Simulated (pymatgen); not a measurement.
# Fe₂Si: powder lines when the lattice is scaled

Fe₂Si in the tetragonal space group P4/mmm, with a = 2.797 Å and c = 8.332 Å (computed by DFT). Kinematic patterns for X-rays of 1.39222 Å, computed for this cell and for copies with all axes scaled by −2.0 % and −1.0 %.

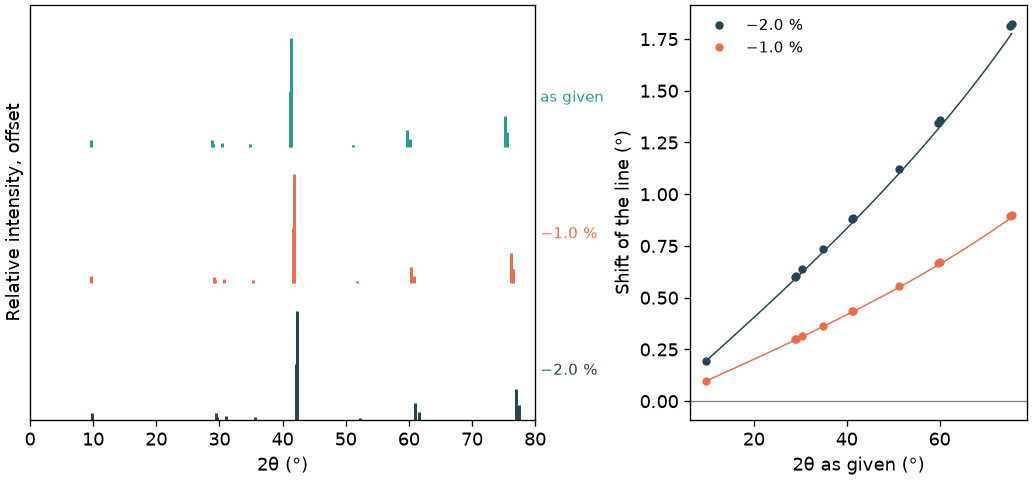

When every axis shrinks by 2.0 %, (001) at 9.59° moves by 0.20° and (116) at 75.54° by 1.82°. Differentiating Bragg's law gives Δ(2θ) = −2 tan θ · Δd/d (the curves on the right), so the same strain shifts lines at high angles most. That's why lattice constants are best taken from them. The structure is taken as given: this run doesn't tell whether it is the form that the compound takes at room conditions.

Wall times of the underlying runs (pymatgen, X-ray powder pattern, Fe2Si): 3 runs, 1.2 s each, on 1 thread of Arm Neoverse V2, shared host.
